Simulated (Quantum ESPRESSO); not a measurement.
## MnSb: which magnetic order is lowest: run 1, typed as ferro ++

Quantum ESPRESSO 7.5; PBE; plane waves with GBRV 1.5 PBE potentials, no spin-orbit coupling.

The database entry behind the starting cell differs from later determinations by our own check (a about 0.5 % long), so it need not match the best structure at ambient conditions.

The signs are those of the starting moments on the seeded atoms, the atoms that are given a moment.

Contents of pw.in:

```
&CONTROL
  calculation = 'scf'
  prefix = 'pwscf'
  outdir = './tmp'
  pseudo_dir = './pseudo'
  disk_io = 'nowf'
/
&SYSTEM
  ibrav = 0
  celldm(1) = 8
  nat = 4
  ntyp = 2
  ecutwfc = 40
  ecutrho = 280
  nbnd = 43
  occupations = 'smearing'
  smearing = 'fd'
  degauss = 0.00734986
  nspin = 2
  starting_magnetization(1) = 0.2333
  starting_magnetization(2) = 0
/
&ELECTRONS
  conv_thr = 8d-09
  electron_maxstep = 150
  mixing_beta = 0.3
/
ATOMIC_SPECIES
Mn     54.9380 mn_pbe_v1.5.uspp.F.UPF
Sb    121.7600 sb_pbe_v1.4.uspp.F.UPF
CELL_PARAMETERS alat
   0.9802954271496    0.0000000000000    0.0000000000000
  -0.4901477135748    0.8489607431240    0.0000000000000
   0.0000000000000    0.0000000000000    1.3653271250421
ATOMIC_POSITIONS crystal
Mn      0.0000000000    0.0000000000    0.0000000000
Mn      0.0000000000    0.0000000000    0.5000000000
Sb      0.3333333333    0.6666666667    0.2500000000
Sb      0.6666666667    0.3333333333    0.7500000000
K_POINTS automatic
8 8 8 0 0 0
```

The run is started by

```bash
$ OMP_NUM_THREADS=1 mpirun -n 2 pw.x -nk 2 -in pw.in > pw.out
```

Q: Predict the spin moment in the atom's sphere.

The site moments add up to 6.66 μB, near the cell's 6.74 μB; the rest lies between the atoms. Symmetry leaves 2 kinds of site among the 4 atoms, and equivalent atoms carry values of equal size.

Spin moment in the atom's sphere by atom:

```
atom  spin moment in the atom's sphere (μB)
 Mn1                                   3.46
 Mn2                                   3.46
 Sb3                                  -0.13
 Sb4                                  -0.13
```

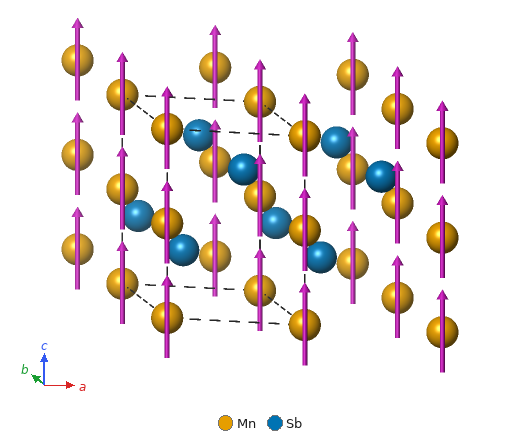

Spin moment in the atom's sphere as arrows, the longest 3.46 μB. Up and down stand for the sign. Arrows give size and sign along the axis of quantisation, drawn up and down the page. 2×2×1 cells are drawn. Some periodic images of atoms are drawn too.

This step gave:

```
magnetization          : 6.738 μB
absolute magnetization : 7.641 μB
final state            : ferromagnetic
```

The run (Quantum ESPRESSO's pw.x, SCF, PBE, spin-polarised, MnSb, 4 atoms, k-mesh 8×8×8, cutoff 544.2 eV) took 2 min on 2 MPI ranks of Arm Neoverse V1, shared host.

[Logs and program files are shortened in this print: banners, set-up blocks, solver, clock and traceback lines can be left out without a mark of their own.]

[Logs are printed without paths, hosts, clocks, repeated set-up lines and the standing remarks that a program may print on its own settings, such as how far it seeks lower states.]

[Hosts, paths, dates, database ids (printed as entryN), source tags and the programs' standing remarks are cut or masked in the printed files.]

[Where a cell is said to come from a database of computed structures, the database is the Materials Project.]
